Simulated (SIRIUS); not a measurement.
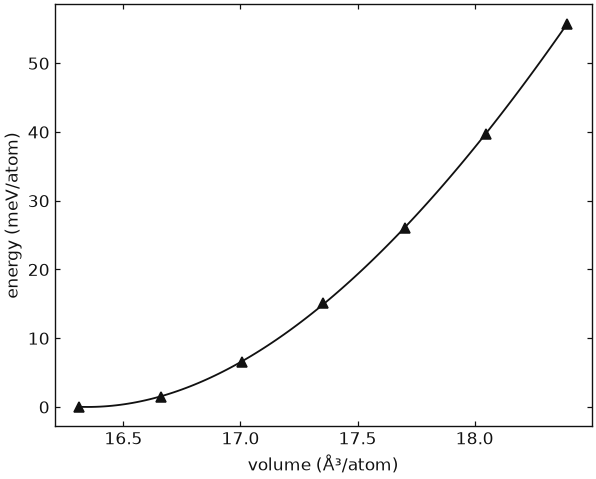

The figure shows the energy against volume for PbF₂, space group Fm-3m (No. 225).

Starting cell:
```
Pb F
1.0
     0.00000    2.96366    2.96366
     2.96366    0.00000    2.96366
     2.96366    2.96366    0.00000
Pb F
1 2
Cartesian
  0.0000 0.0000 0.0000
  4.4455 4.4455 4.4455
  1.4818 1.4818 1.4818
```

Method: all-electron LAPW DFT, no spin polarisation; energies at scaled volumes of the given cell, shape and fractions fixed, counted from the fit's minimum, third-order Birch-Murnaghan fit (SIRIUS 7.12.0). Level: LDA.

```tsv
setting	value
k mesh	8×8×8
occupations	Fermi–Dirac
smearing width	0.05 eV
potentials	all electron FP LAPW
program settings	basis apw+lo standard, gk cutoff 4.48 1/bohr, pw cutoff 23 1/bohr
```

This calculation gives: equilibrium volume 16.35 Å³/atom and bulk modulus 86.1 GPa.

Now the level changes from LDA to PBEsol. How do these quantities change?

The equilibrium volume rises from 16.35 to 17.09 Å³/atom (+4.5 %) and the bulk modulus falls from 86.1 to 76.0 GPa (−12 %).

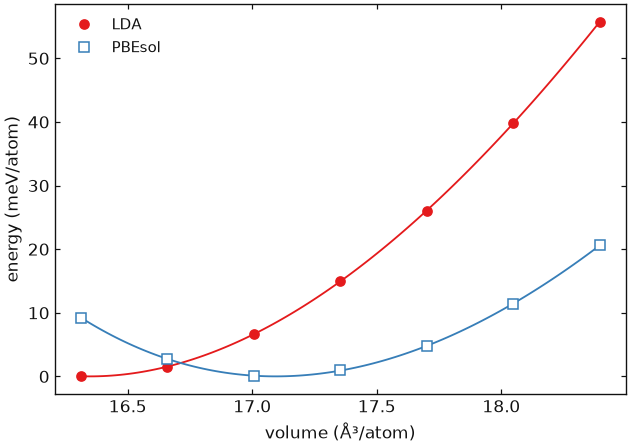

The two results together.

For LDA, limits of the calculation: the fit and the printed pressures don't fully agree, or the minimum lies near the end of the range; spin-orbit coupling left out, heavy elements.

For PBEsol, limits of the calculation: spin-orbit coupling left out, heavy elements.

V0 and the bulk modulus come from third-order Birch–Murnaghan fits.

Wall time of the runs with 3 atoms in the input: LDA equation of state, 16 min on one thread of Intel Xeon Platinum 8375C (Ice Lake); PBEsol equation of state, 27 min on one thread of Arm Neoverse V1. The times give a sense of scale, and aren't a controlled comparison. The hosts were shared with other jobs, which can slow a run.
